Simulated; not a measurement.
# ReSe2 (layers cut from the bulk crystal): band gap by G0W0 on PBEsol

How far does one-shot GW move the PBEsol gap of ReSe2 (layers cut from the bulk crystal)?

Method: PBEsol, then G0W0 on it, plane waves, PAW.

## 1. The starting structure

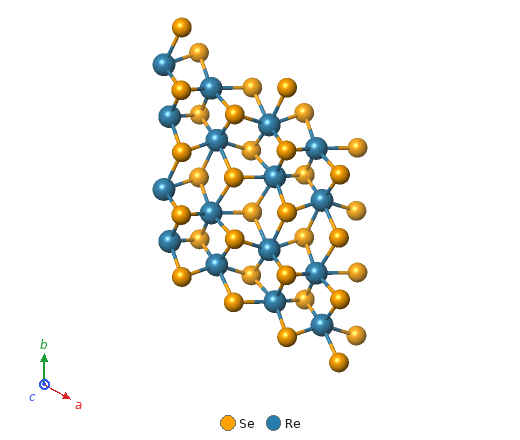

The starting structure, seen from above (selenium orange, rhenium blue). 2×2×1 cells are drawn. Some periodic images of atoms are drawn too.

The cell holds 12 atoms: 8 Se and 4 Re. Its edges and angles: a = 6.517 Å, b = 6.706 Å, c = 30.800 Å, α = 90.0°, β = 90.0°, γ = 119.8°. It derives from ReSe2. Vacuum lies along c.

The structure was relaxed with PBEsol-D3(BJ). The runs that relaxed it are not among those shown. Spin-orbit coupling is left out unless a step names it. The Coulomb interaction is cut off across the vacuum.

The logs state that the PAW files were generated under PBE.

## 2. Bands along the symmetry lines

Levels along a band path and on the mesh show where this functional puts the band edges.

This step: DFT, PBEsol, plane waves, PAW; PAW set soft_1.

File input.yaml:

```yaml
crystal:
  lattice:
    - [6.5168608899, -0.0687736726, 0.0]
    - [-3.2676615932, 5.8562068864, 0.0]
    - [0.0, 0.0, 30.8]
  atoms:
    - { symbol: Se, position: [0.9771816701, 0.3358341485, 0.445517196] }
    - { symbol: Se, position: [0.4865001905, 0.3878911192, 0.4386807865] }
    - { symbol: Se, position: [0.9872324562, 0.8465775793, 0.4594047552] }
    - { symbol: Se, position: [0.4805923478, 0.8814252825, 0.4536492854] }
    - { symbol: Re, position: [0.2021173185, 0.234041881, 0.4993166992] }
    - { symbol: Re, position: [0.6500650875, 0.2616883945, 0.497913531] }
    - { symbol: Re, position: [0.1481542775, 0.6246665988, 0.502086469] }
    - { symbol: Re, position: [0.5961020465, 0.6523131123, 0.5006833008] }
    - { symbol: Se, position: [0.8109869088, 0.039777414, 0.5405952448] }
    - { symbol: Se, position: [0.3176270172, 0.0049297109, 0.5463507146] }
    - { symbol: Se, position: [0.3117191745, 0.4984638741, 0.5613192135] }
    - { symbol: Se, position: [0.8210376949, 0.5505208449, 0.554482804] }
  periodic: [true, true, false]
kpoints:
  mp_grid: { grid: [4, 4, 1] }
  band_path:
    path:
      - [0, 0, 0]
      - [0.5, 0, 0]
      - [0.3333333333333, 0.3333333333333, 0]
      - [0, 0, 0]
    npoints: 10
hamiltonian:
  xc: pbesol
  pseudopotentials: { kind: paw, paw: { folder: soft_1 }, xc_functional: pbe }
scf:
  occupations: { method: fermi_dirac, width: 0.02 }
  n_extra_bands: 8
output:
  eigenvalues: true
  write_density: true
  write_potential: true
  elf: true
  volumetric_format: npy
```

On the command line:

```console
$ dft run input.yaml --threads 4 --pin off --max-ram 17510MiB --backend cpu --events-out ev --progress --plain --runs-dir out
```

Numbers of over 12 decimals in the logs are rounded to 6 here.

What it wrote:

```text
scf.n_extra_bands = 8 over 94 filled bands (N_el = 188.0): the run solves 102 bands
Engine: dft, aarch64-unknown-linux-gnu
Pseudopotentials: kind: paw
Pseudopotential: Se, paw, valence charge 16, recommended cutoff 420 eV (normal), soft_1/Se.paw
Pseudopotential: Re, paw, valence charge 15, recommended cutoff 420 eV (normal), soft_1/Re.paw
Functional definition: PBEsol
  exchange = pbesol_x
  correlation = pbesol_c
Crystal: 12 atoms, lattice volume = 1168.532 Å³
Basis set: ecut = 420 eV, 22787 PW (Γ)
Bands: 102, of which v1, the nominal top of the filled ones, is band 94 counted from 1 (93 counted from 0)
Symmetry: 2 space group operations
Space group: P-1 (ITA 2), of the structure as read, at distance tolerance 1.1e-4 Å
k-points: 10 of 16
Non-local potential: Se, projectors of the file, l = 0: 2, l = 1: 2, l = 2: 3, l = 3: 1
Non-local potential: Re, projectors of the file, l = 0: 3, l = 1: 2, l = 2: 2, l = 3: 1
PAW form: soft (Blöchl's): semilocal exchange-correlation on the pseudo side does not see the compensation charge
PAW frozen core: Se, regenerated for the run's functional, and the local potential with it (the file was generated under x = pbe(κ = 0.804, μ = 0.219515), c = pbe(β = 0.066725))
PAW frozen core: Re, regenerated for the run's functional, and the local potential with it (the file was generated under x = pbe(κ = 0.804, μ = 0.219515), c = pbe(β = 0.066725))
PAW one-centre angular grid: Se, 590 points (default); XC on 64 Gauss nodes
PAW one-centre angular grid: Re, 590 points (default); XC on 64 Gauss nodes
Initial density: superposition of atomic densities (neutral atoms: chi_scale 0, normalization atom)
Initial wavefunctions: pseudopotential atomic-orbital guess
Functional: x = pbesol(κ = 0.804, μ = 0.123457), c = pbesol(β = 0.046)
SCF iter   1: F=—  HF=-86353.826932 eV  |F-HF|=—  |Δ(HF+E_count)|=         —  Δρ=1.65e-2  dr2=7.15e0  ethr=3.10e-3  ⟨swp⟩=11.8  Hψ=5344  notcnv=0
preconditioner: auto → Resta (q_TF=auto, 2.012 Å⁻¹)  ε∞=2.6  [insulator: Δε(μ)=1.463 eV  Ē_g=7.489 eV  σ=0.020 eV  W_gap=1.00  n_scr=158 (ndim 8)  ℏωp=9.5 eV  f_vac=0.771  D(μ)=0.00/eV (n_scr^D=0)  ε∞_Penn≈2.6  vacuum switching on, ρ_ref=4.1e-3 e/Å³]
SCF iter   2: F=—  HF=-86352.574470 eV  |F-HF|=—  |Δ(HF+E_count)|=    1.25e0  Δρ=1.25e-2  dr2=2.59e0  ethr=3.10e-3  ⟨swp⟩=4.0  Hψ=2039  notcnv=0  defer=24
SCF iter   3: F=—  HF=-86352.310618 eV  |F-HF|=—  |Δ(HF+E_count)|=   2.64e-1  Δρ=6.56e-3  dr2=1.44e0  ethr=1.38e-3  ⟨swp⟩=5.6  Hψ=1921  notcnv=0  defer=26
SCF iter   4: F=—  HF=-86352.104057 eV  |F-HF|=—  |Δ(HF+E_count)|=   2.07e-1  Δρ=2.53e-3  dr2=1.29e-1  ethr=7.64e-4  ⟨swp⟩=3.2  Hψ=1738  notcnv=0  defer=24
SCF iter   5: F=—  HF=-86352.090953 eV  |F-HF|=—  |Δ(HF+E_count)|=   1.31e-2  Δρ=1.43e-3  dr2=4.32e-2  ethr=6.88e-5  ⟨swp⟩=4.6  Hψ=2124  notcnv=0  defer=22
SCF iter   6: F=—  HF=-86352.089351 eV  |F-HF|=—  |Δ(HF+E_count)|=   1.60e-3  Δρ=6.33e-4  dr2=7.89e-3  ethr=2.30e-5  ⟨swp⟩=2.3  Hψ=1242  notcnv=0  defer=22
SCF iter   7: F=—  HF=-86352.090560 eV  |F-HF|=—  |Δ(HF+E_count)|=   1.21e-3  Δρ=1.41e-4  dr2=2.52e-4  ethr=4.20e-6  ⟨swp⟩=3.2  Hψ=1889  notcnv=0  defer=22
SCF iter   8: F=—  HF=-86352.090847 eV  |F-HF|=—  |Δ(HF+E_count)|=   2.87e-4  Δρ=5.78e-5  dr2=8.38e-5  ethr=1.34e-7  ⟨swp⟩=3.1  Hψ=2259  notcnv=0  defer=22
SCF iter   9: F=—  HF=-86352.090836 eV  |F-HF|=—  |Δ(HF+E_count)|=   1.13e-5  Δρ=2.54e-5  dr2=2.01e-5  ethr=4.46e-8  ⟨swp⟩=3.0  Hψ=1725  notcnv=0  defer=22
SCF iter  10: F=—  HF=-86352.090834 eV  |F-HF|=—  |Δ(HF+E_count)|=   1.30e-6  Δρ=4.40e-6  dr2=5.61e-7  ethr=1.07e-8  ⟨swp⟩=3.2  Hψ=1664  notcnv=0  defer=22
SCF iter  11: F=—  HF=-86352.090834 eV  |F-HF|=—  |Δ(HF+E_count)|=   1.94e-7  Δρ=2.85e-6  dr2=2.78e-7  ethr=5.32e-11  ⟨swp⟩=17.8  Hψ=4695  notcnv=0
SCF iter  12: F=—  HF=-86352.090834 eV  |F-HF|=—  |Δ(HF+E_count)|=   1.80e-8  Δρ=1.78e-6  dr2=1.16e-7  ethr=1.48e-10  ⟨swp⟩=2.0  Hψ=1286  notcnv=0
SCF iter  13: F=-86352.090834 eV  HF=-86352.090834 eV  |F-HF|=1.51e-8  |Δ(HF+E_count)|=   3.90e-9  Δρ=8.24e-7  dr2=2.06e-8  ethr=5.32e-11  ⟨swp⟩=3.0  Hψ=2211  notcnv=0
SCF 1 converged in 13 iterations: F = -86352.090834 eV  dr2 = 2.06e-8
  greatest PAW one-centre occupation: 1.000 electrons in one spin orbital (limit 2), on the Se atom at site 10 (counted from 0), in its partial waves of l = 2
NSCF: frozen V_eff on 31 k-points
WARN: The output density's exchange-correlation potential varies sharply where the density is thin. Do not read a vacuum level from v_tot or v_xc, or from such a field of the output density. On a cell that repeats whose density bears no net charge and no dipole along the vacuum's axis use v_es (v_loc + v_h of the components); under efield.dipole_correction with no amplitude use v_es + v_field, which holds any externa [...]
SCF converged after 13 iterations
Free energy (F): -86352.090834 eV
Harris-Foulkes:  -86352.090834 eV  (|F-HF|=1.51e-8)
Internal energy: -86352.090834 eV  (E = F + TS)
E sigma→0 (E₀):  -86352.090834 eV
Fermi energy:    -4.441500 eV
--- Per-component energies (eV) ---
  E_band       = -6822.503438
  E_kinetic    = 2987.608151
  E_local      = -538493.913110  (includes V_loc(G=0)·N_el)
  E_nonlocal   = -2486.519048
  E_hartree    = 267592.795717
  E_xc         = -2095.612316
  E_vxc        = -1885.598712  (∫ρ·V_xc dr)
  E_paw        = -50995.994381  (= ΣΔE_a)
  E_vpaw       = -2129.660512  (= ΣTr[D̂ρ^β])
  E_aug_tail   = -0.002718  (compensation charges beyond the density's cutoff)
  E_ewald      = 237130.545951
  E_core_change = 9.000921  (= ΣΔE_core)
  E_smearing   = -0.000000  (= −TS)
  E_closure    = -0.000000  (closes the sum)
  Σ components = -86352.090834   (vs F -86352.090834, Δ=0.00e0)
--- Band table (eV; the first three rows and the last of 10) ---
  k-point 0: bands = [... 90 lower, -5.5582, -5.5538, -5.1505, -5.1014, -3.7783, -3.1952, -3.0546, -2.9867, ... 4 higher]
  k-point 1: bands = [... 90 lower, -5.8528, -5.7900, -5.3090, -5.1383, -3.7569, -3.2857, -3.1619, -3.0272, ... 4 higher]
  k-point 2: bands = [... 90 lower, -6.0543, -5.8770, -5.5518, -5.1781, -3.7087, -3.4379, -3.2736, -3.1962, ... 4 higher]
  k-point 9: bands = [... 90 lower, -6.0135, -5.9302, -5.6163, -5.5686, -3.6166, -3.3437, -3.2951, -3.1560, ... 4 higher]
```

Run time: 68 s. Hardware: 4 threads of Arm Neoverse V2, shared host; peak memory 3.8 GiB; 4.4 min of CPU time.

This step gave:

* filled bands: 94
* gap: 1.292 eV
* valence top at: k = (0.100, 0.000, 0.000)
* conduction bottom at: Γ
* least direct gap: 1.315 eV
* cell height: 30.80 Å
* thickness between outer atoms: 3.777 Å
* ionisation potential (top face): 5.070 eV
* electron affinity (top face): 3.778 eV

Over mesh and path the gap is 1.292 eV, from k = (0.100, 0.000, 0.000) to k = Γ. The least direct gap found is 1.315 eV, at k = (0.050, 0.000, 0.000). On the 4×4×1 mesh alone the same run gives 1.323 eV, so that mesh misses an edge of PBEsol: 1.323 − 1.292 = +0.031 eV. The program's warnings for this run: xc potential rough in thin density.

Electronic bands along the path, in eV, zero at the top of the highest nominally filled band:

| point | band 91 | band 92 | band 93 | band 94 | band 95 | band 96 | band 97 | band 98 |
| --- | --- | --- | --- | --- | --- | --- | --- | --- |
| Γ | -0.49 | -0.48 | -0.08 | -0.03 | 1.29 | 1.87 | 2.02 | 2.08 |
| M | -0.77 | -0.69 | -0.65 | -0.39 | 1.53 | 1.58 | 1.59 | 1.72 |
| K | -0.98 | -0.69 | -0.58 | -0.50 | 1.37 | 1.47 | 1.77 | 1.95 |
| Γ | -0.49 | -0.48 | -0.08 | -0.03 | 1.29 | 1.87 | 2.02 | 2.08 |

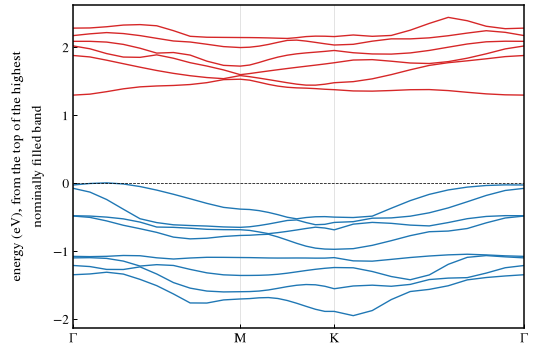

Electronic bands along the path; lines of filled and empty bands in two colours.

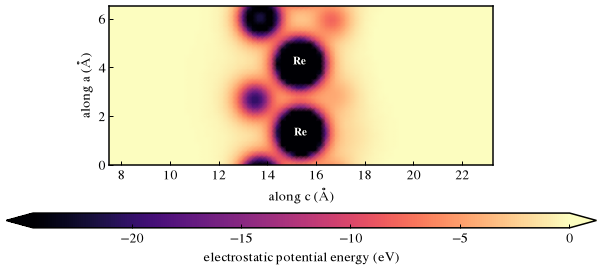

Electrostatic potential energy in the ca plane at fractional y = 0.234, with atoms of Re within 0.2 Å of it. With pseudopotentials it is smooth inside the atoms' cores, unlike the true potential. The far vacuum is left out of the map.

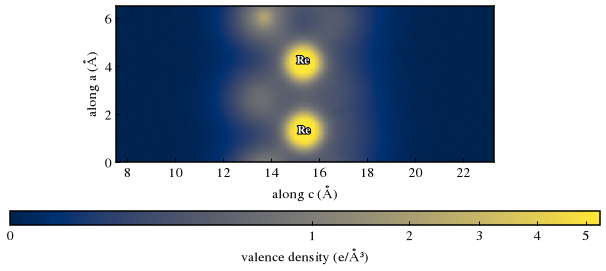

Valence density in the ca plane at fractional y = 0.234, with atoms of Re within 0.2 Å of it. It is the smooth field of the valence electrons, not physical close to the nuclei. The colour scale is stretched toward low values. The far vacuum is left out of the map.

(Continued in part 2 of 2.)

[Paths, hosts, dates, memory and timing lines, banners, echoed tables and standing remarks are left out of the program output.]

[Logs are printed without paths, hosts, clocks, repeated set-up lines and the standing remarks that a program may print on its own settings, such as how far it seeks lower states.]

[Runs of the session that timed out or met a known fault of the program may be left out.]

[Cells called generated may have been cut or substituted from an entry of the Crystallography Open Database or the Materials Project.]

[Hosts, paths, dates, database ids (printed as entryN), source tags and the programs' standing remarks are cut or masked in the printed files.]
